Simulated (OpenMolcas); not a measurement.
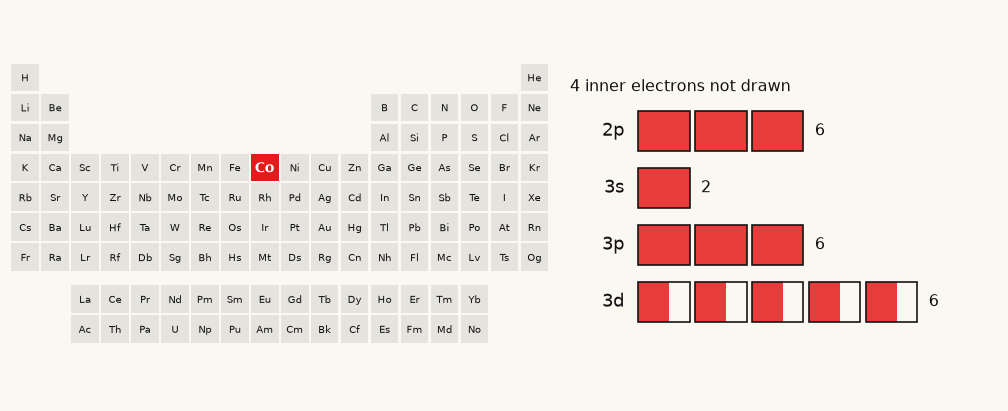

Fig. 1: Left, the place of cobalt in the periodic table; right, the outer shells of the leading configuration of the lowest level: a box for each of the 2l + 1 orbitals, shaded by the share of the shell that is filled, with the electron count at the right.

## Run report: Co³⁺, multiconfigurational calculation

- system: Co³⁺, among 5 point charges of −2 e at 1.82 Å, square pyramid (C4v), axial distortion 1.15, whose field is part of the energies.
- method: state-averaged SS-CASPT2, IPEA shift 0.25, imaginary shift 0.1 hartree, closed shells 3s 3p correlated, active space 6 electrons in the shell 3d, basis ANO-RCC-VDZP, DKH2 scalar Hamiltonian, spin-orbit coupling by RASSI with atomic mean-field integrals (OpenMolcas)

### The input
```
&GATEWAY
Coord
1

Co 0.0 0.0 0.0
Basis=ANO-RCC-VDZP
Group=NoSym
NoMove
AngMom=0.0 0.0 0.0
AMFI
XField
5 Angstrom 0
1.820000 0.000000 0.000000 -2.000000
0.000000 1.820000 0.000000 -2.000000
-1.820000 0.000000 0.000000 -2.000000
0.000000 -1.820000 0.000000 -2.000000
0.000000 0.000000 2.093000 -2.000000
&SEWARD
&RASSCF
FileOrb=start.orb
Symmetry=1
Spin=5
nActEl=6 0 0
Inactive=9
Ras2=5
CIRoot=5 5 1
SDav=5
CIMx=300
Iter=120 100
PrWF=0.3
OrbListing=Nothing
MaxOrb=0
>>> COPY $Project.JobIph JOB001
&RASSCF
FileOrb=start.orb
Symmetry=1
Spin=3
nActEl=6 0 0
Inactive=9
Ras2=5
CIRoot=45 45 1
SDav=45
CIMx=300
Iter=120 100
PrWF=0.3
OrbListing=Nothing
MaxOrb=0
>>> COPY $Project.JobIph JOB002
&RASSCF
FileOrb=start.orb
Symmetry=1
Spin=1
nActEl=6 0 0
Inactive=9
Ras2=5
CIRoot=50 50 1
SDav=50
CIMx=300
Iter=120 100
PrWF=0.3
OrbListing=Nothing
MaxOrb=0
>>> COPY $Project.JobIph JOB003
&RASSI
NrOfJobIphs=3 5 45 50
1 2 3 4 5
1 2 3 4 5 6 7 8 9 10 11 12 13 14 15 16 17 18 19 20 21 22 23 24 25 26 27
28 29 30 31 32 33 34 35 36 37 38 39 40 41 42 43 44 45
1 2 3 4 5 6 7 8 9 10 11 12 13 14 15 16 17 18 19 20 21 22 23 24 25 26 27
28 29 30 31 32 33 34 35 36 37 38 39 40 41 42 43 44 45 46 47 48 49 50
IphNames
JOB001
JOB002
JOB003
EJob
SpinOrbit
DIPRint=1.0
SOCoupling=1000.0
Subsets=2
Property=9
'ANGMOM' 1 'ANGMOM' 2 'ANGMOM' 3 'MLTPL  1' 1 'MLTPL  1' 2 'MLTPL  1' 3
'AMFI' 1 'AMFI' 2 'AMFI' 3
SOProperty=3
'ANGMOM' 1 'ANGMOM' 2 'ANGMOM' 3
>>> COPY JOB001 $Project.JobIph
&CASPT2
Multistate=5 1 2 3 4 5
NoMult
Frozen=5
IPEA=0.25
Imaginary=0.1
MaxIter=60
WThr=0.0 0.3 0.05
PrWF=0.5
NoMix
>>> COPY JOB002 $Project.JobIph
&CASPT2
Multistate=45 1 2 3 4 5 6 7 8 9 10 11 12 13 14 15 16 17 18 19 20 21 22
23 24 25 26 27 28 29 30 31 32 33 34 35 36 37 38 39 40 41 42 43 44 45
NoMult
Frozen=5
IPEA=0.25
Imaginary=0.1
MaxIter=60
WThr=0.0 0.3 0.05
PrWF=0.5
NoMix
>>> COPY JOB003 $Project.JobIph
&CASPT2
Multistate=50 1 2 3 4 5 6 7 8 9 10 11 12 13 14 15 16 17 18 19 20 21 22
23 24 25 26 27 28 29 30 31 32 33 34 35 36 37 38 39 40 41 42 43 44 45 46
47 48 49 50
NoMult
Frozen=5
IPEA=0.25
Imaginary=0.1
MaxIter=60
WThr=0.0 0.3 0.05
PrWF=0.5
NoMix
```

The file start.orb holds starting orbitals from an earlier step. A driver script formed the levels outside the program, from RASSI's spin-orbit matrix and the CASPT2 energies (for multi-state variants, the effective Hamiltonian), averaged over the components of each term or state. The log and the time are those of the CASPT2 step.

Hardware: 1 thread of Arm Neoverse V1, 24 GiB of memory available, shared host.

Run as:
```bash
OMP_NUM_THREADS=1 MOLCAS_MEM=1689 MOLCAS_PROJECT=a pymolcas a.inp > a.log  # once for each step of the input, in one work folder
```

### Log (extracts)
```
--- CASPT2 ---
Orbital specifications:
      -----------------------

      Symmetry species                           1
                                                 a
      Frozen orbitals                            5
      Inactive orbitals                          4
      Active orbitals                            5
      Secondary orbitals                        20
      Deleted orbitals                           0
      Number of basis functions                 34
Type of calculation                        SS-CASPT2
      Fock operator                              state-specific
      IPEA shift                                 0.25
      Real shift                                 0.00
      Imaginary shift                            0.10
      The input orbitals will be transformed to quasi-canonical
Reference energy:       -1398.3899301727
      E2 (Non-variational):      -0.3185351269
      Shift correction:          -0.0001057477
      E2 (Variational):          -0.3186408746
      Total energy:           -1398.7085710473
      Residual norm:              0.0000007019
      Reference weight:           0.95272
      Contributions to the CASPT2 correlation energy
      Active & Virtual Only:         -0.1002658030
      One Inactive Excited:          -0.1517319630
      Two Inactive Excited:          -0.0665373609
Reference energy:       -1398.3813781256
      E2 (Non-variational):      -0.3154333273
      Shift correction:          -0.0001142337
      E2 (Variational):          -0.3155475610
      Total energy:           -1398.6969256866
      Residual norm:              0.0000002242
      Reference weight:           0.95343
      Contributions to the CASPT2 correlation energy
      Active & Virtual Only:         -0.0979299437
      One Inactive Excited:          -0.1510290847
      Two Inactive Excited:          -0.0664742989
::    CASPT2 Root  1     Total energy:  -1398.70857105
::    CASPT2 Root  2     Total energy:  -1398.69692569
::    CASPT2 Root  3     Total energy:  -1398.69692569
::    CASPT2 Root  4     Total energy:  -1398.66287828
::    CASPT2 Root  5     Total energy:  -1398.63482144
--- CASPT2 ---
Orbital specifications:
      -----------------------

      Symmetry species                           1
                                                 a
      Frozen orbitals                            5
      Inactive orbitals                          4
      Active orbitals                            5
      Secondary orbitals                        20
      Deleted orbitals                           0
      Number of basis functions                 34
Type of calculation                        SS-CASPT2
      Fock operator                              state-specific
      IPEA shift                                 0.25
      Real shift                                 0.00
      Imaginary shift                            0.10
      The input orbitals will be transformed to quasi-canonical
Reference energy:       -1398.2745701945
      E2 (Non-variational):      -0.3237477958
      Shift correction:          -0.0001100316
      E2 (Variational):          -0.3238578274
      Total energy:           -1398.5984280219
      Residual norm:              0.0000001592
      Reference weight:           0.95247
      Contributions to the CASPT2 correlation energy
      Active & Virtual Only:         -0.1010973423
      One Inactive Excited:          -0.1568038017
      Two Inactive Excited:          -0.0658466517
Reference energy:       -1398.2745701945
      E2 (Non-variational):      -0.3237477955
      Shift correction:          -0.0001100316
      E2 (Variational):          -0.3238578271
      Total energy:           -1398.5984280216
      Residual norm:              0.0000001592
      Reference weight:           0.95247
      Contributions to the CASPT2 correlation energy
      Active & Virtual Only:         -0.1010973418
      One Inactive Excited:          -0.1568038017
      Two Inactive Excited:          -0.0658466520
::    CASPT2 Root  1     Total energy:  -1398.59842802
::    CASPT2 Root  2     Total energy:  -1398.59842802
::    CASPT2 Root  3     Total energy:  -1398.59856085
::    CASPT2 Root  4     Total energy:  -1398.59576819
::    CASPT2 Root  5     Total energy:  -1398.58961553
::    CASPT2 Root  6     Total energy:  -1398.58961553
::    CASPT2 Root  7     Total energy:  -1398.58736733
::    CASPT2 Root  8     Total energy:  -1398.58299121
::    CASPT2 Root  9     Total energy:  -1398.57838988
::    CASPT2 Root 10     Total energy:  -1398.57838988
::    CASPT2 Root 11     Total energy:  -1398.57489974
::    CASPT2 Root 12     Total energy:  -1398.58013507
::    CASPT2 Root 13     Total energy:  -1398.57749898
::    CASPT2 Root 14     Total energy:  -1398.57749898
::    CASPT2 Root 15     Total energy:  -1398.57928700
::    CASPT2 Root 16     Total energy:  -1398.57526651
::    CASPT2 Root 17     Total energy:  -1398.57526650
::    CASPT2 Root 18     Total energy:  -1398.57210047
::    CASPT2 Root 19     Total energy:  -1398.55985042
::    CASPT2 Root 20     Total energy:  -1398.55799140
::    CASPT2 Root 21     Total energy:  -1398.55799140
::    CASPT2 Root 22     Total energy:  -1398.55277661
::    CASPT2 Root 23     Total energy:  -1398.54523567
::    CASPT2 Root 24     Total energy:  -1398.54523567
::    CASPT2 Root 25     Total energy:  -1398.54211353
::    CASPT2 Root 26     Total energy:  -1398.52911101
::    CASPT2 Root 27     Total energy:  -1398.52503084
::    CASPT2 Root 28     Total energy:  -1398.52503083
::    CASPT2 Root 29     Total energy:  -1398.52313909
::    CASPT2 Root 30     Total energy:  -1398.51949619
--- CASPT2 ---
Orbital specifications:
      -----------------------

      Symmetry species                           1
                                                 a
      Frozen orbitals                            5
      Inactive orbitals                          4
      Active orbitals                            5
      Secondary orbitals                        20
      Deleted orbitals                           0
      Number of basis functions                 34
Type of calculation                        SS-CASPT2
      Fock operator                              state-specific
      IPEA shift                                 0.25
      Real shift                                 0.00
      Imaginary shift                            0.10
      The input orbitals will be transformed to quasi-canonical
Reference energy:       -1398.2206001104
      E2 (Non-variational):      -0.3266290620
      Shift correction:          -0.0001122785
      E2 (Variational):          -0.3267413405
      Total energy:           -1398.5473414509
      Residual norm:              0.0000008823
      Reference weight:           0.95115
      Contributions to the CASPT2 correlation energy
      Active & Virtual Only:         -0.1017892400
      One Inactive Excited:          -0.1636387562
      Two Inactive Excited:          -0.0612010659
Reference energy:       -1398.2193509712
      E2 (Non-variational):      -0.3270870909
      Shift correction:          -0.0001127942
      E2 (Variational):          -0.3271998850
      Total energy:           -1398.5465508563
      Residual norm:              0.0000009643
      Reference weight:           0.95088
      Contributions to the CASPT2 correlation energy
      Active & Virtual Only:         -0.1013625859
      One Inactive Excited:          -0.1661304426
      Two Inactive Excited:          -0.0595940624
::    CASPT2 Root  1     Total energy:  -1398.54734145
::    CASPT2 Root  2     Total energy:  -1398.54655086
::    CASPT2 Root  3     Total energy:  -1398.54094599
::    CASPT2 Root  4     Total energy:  -1398.54094599
::    CASPT2 Root  5     Total energy:  -1398.53506760
::    CASPT2 Root  6     Total energy:  -1398.53043525
::    CASPT2 Root  7     Total energy:  -1398.53043525
::    CASPT2 Root  8     Total energy:  -1398.51935397
::    CASPT2 Root  9     Total energy:  -1398.53287251
::    CASPT2 Root 10     Total energy:  -1398.52970342
::    CASPT2 Root 11     Total energy:  -1398.52622946
::    CASPT2 Root 12     Total energy:  -1398.52486981
::    CASPT2 Root 13     Total energy:  -1398.52486980
::    CASPT2 Root 14     Total energy:  -1398.52049332
::    CASPT2 Root 15     Total energy:  -1398.51262344
::    CASPT2 Root 16     Total energy:  -1398.51262343
::    CASPT2 Root 17     Total energy:  -1398.51982237
::    CASPT2 Root 18     Total energy:  -1398.50557147
::    CASPT2 Root 19     Total energy:  -1398.49617346
::    CASPT2 Root 20     Total energy:  -1398.48996914
::    CASPT2 Root 21     Total energy:  -1398.48996914
::    CASPT2 Root 22     Total energy:  -1398.51131359
::    CASPT2 Root 23     Total energy:  -1398.48613098
::    CASPT2 Root 24     Total energy:  -1398.49443315
::    CASPT2 Root 25     Total energy:  -1398.49588040
::    CASPT2 Root 26     Total energy:  -1398.48421156
::    CASPT2 Root 27     Total energy:  -1398.48421156
::    CASPT2 Root 28     Total energy:  -1398.47727504
::    CASPT2 Root 29     Total energy:  -1398.47727503
::    CASPT2 Root 30     Total energy:  -1398.44948982
```

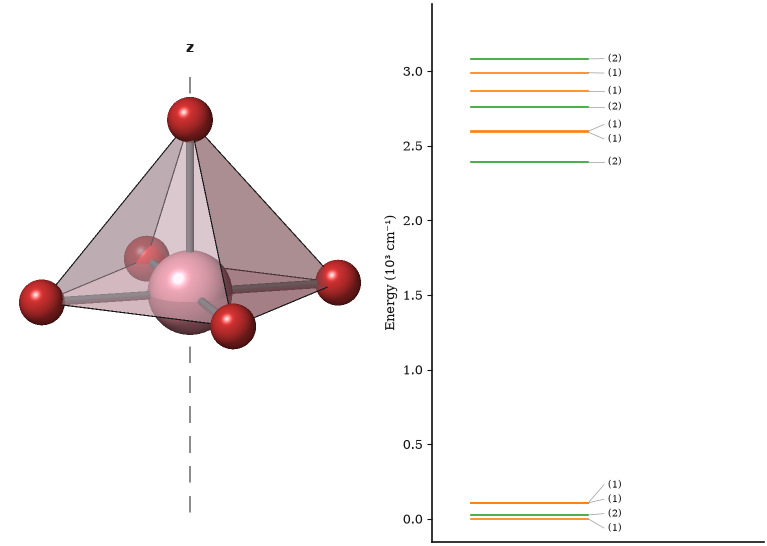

Fig. 2: Co³⁺ (3d⁶) among 5 point charges of −2 e at 1.82 Å, arranged as: square pyramid (C4v), axial distortion 1.15, with its levels. Labels give the representation in O, Td, D4 or D3 as the site allows (double group for half-integer spin) where it could be assigned and, in brackets, the degeneracy; spin-free states, where drawn, share the zero of the spin-orbit levels. The ground level is non-degenerate, 100 % from states of spin multiplicity 5. The next level lies at 26 cm⁻¹.

### Key numbers

- outcome: converged
- energy of the lowest spin-free term: −1398.70857 hartree
- energy of the lowest spin-orbit level: −1398.70950 hartree
- CASPT2 correlation energy: −0.3186 hartree
- largest spread among components of a term: 0.0 cm⁻¹
- lowest reference weight: 0.943
- wall time: 9.6 s

### Remarks

Limits: point charges lack covalency, field too small at true ligand charges; small active space favours high spin, ground spin may be wrong.
